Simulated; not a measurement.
# V_F in BaF₂: formation energy and charge states

An F vacancy (V_F) in BaF₂ (Fm3̄m), in a supercell of 54 atoms. The energies are PBEsol results of an electronic-structure code. Zero on the horizontal axis is the valence edge.

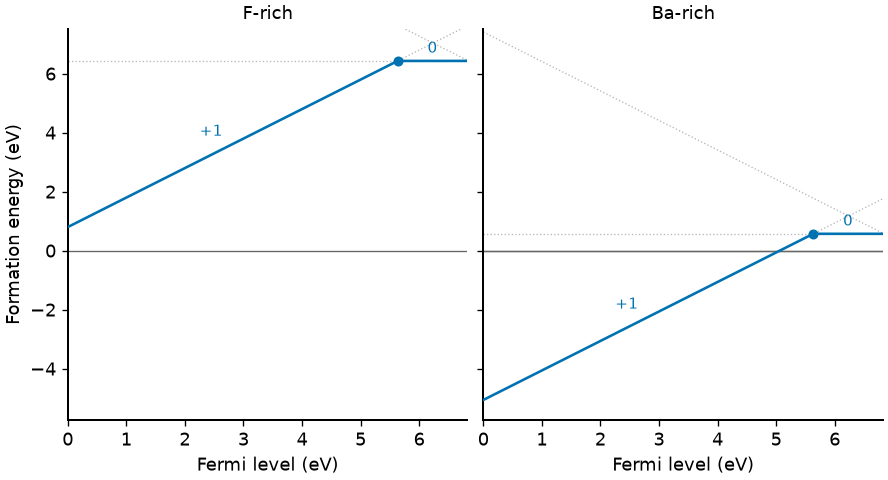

As the Fermi level rises through the gap, the lowest state goes +1 → 0. The transition level is ε(+1/0) = 5.63 eV above the valence edge. ε(0/−1) lies less than 0.2 eV outside the gap, too little to rule it out inside. Going from F-rich to Ba-rich conditions lowers all formation energies by 5.86 eV and leaves the transition levels where they are. Dotted lines continue the other charge states. Under Ba-rich conditions the energy falls below zero for some positions of the Fermi level, where the crystal would take up the defect by itself. Compounds other than the host aren't considered in these limits. Charge states from +1 to −1 were run. Charged states carry corrections for the periodic images and the potential's zero, of up to 0.32 eV. The gap of 6.82 eV is that of PBEsol, which is as a rule too small; with a hybrid functional levels can move by an eV or more too.

Values given without a source come from calculations.

Wall times in the study that this comes from, which may hold more runs than are used here, all on 4 threads of Arm Neoverse V2, shared host:

| run | level | formula | atoms | charge | k-mesh | cutoff | runs | wall time |
| --- | --- | --- | --- | --- | --- | --- | --- | --- |
| relaxation of atoms | PBEsol | Ba18F35 | 53 | -1 | 1×1×1 | 420 eV | 1 | 66 s |
| relaxation of atoms | PBEsol, spin-polarised | Ba18F35 | 53 | 0 | 1×1×1 | 420 eV | 1 | 2.3 min |
| relaxation of atoms | PBEsol | Ba18F35 | 53 | +1 | 1×1×1 | 420 eV | 1 | 59 s |
| relaxation of atoms | PBEsol, spin-polarised | Ba18F35 | 53 | -1 | 1×1×1 | 420 eV | 1 | 4.9 min |
| relaxation of atoms and bands | PBEsol | BaF2 | 3 | 0 | 2×3×3 | 420 eV | 1 | 3.8 s |
| SCF, from a saved state | PBEsol | Ba18F35 | 53 | -1 | 2×2×2 | 420 eV | 1 | 1.7 min |
| SCF, from a saved state | PBEsol, spin-polarised | Ba18F35 | 53 | 0 | 2×2×2 | 420 eV | 3 | 3.7 to 4.3 min each |
| SCF and fields at the nuclei, from a saved state | PBEsol, spin-polarised | Ba18F35 | 53 | 0 | 2×2×2 | 420 eV | 1 | 3.3 min |
| SCF, from a saved state | PBEsol | Ba18F35 | 53 | +1 | 2×2×2 | 420 eV | 1 | 87 s |
| SCF and fields at the nuclei, from a saved state | PBEsol, spin-polarised | Ba18F35 | 53 | -1 | 2×2×2 | 420 eV | 1 | 3.6 min |
| SCF and bands | PBEsol | BaF2 | 3 | 0 | 4×6×6 | 420 eV | 1 | 3.5 s |
| place-levels (post-processing) | PBEsol | Ba18F35 | 53 | 0 | – | – | 1 | 0.42 s |

Each time is that of one step. Some steps read the files of earlier runs, which need not all be listed here.
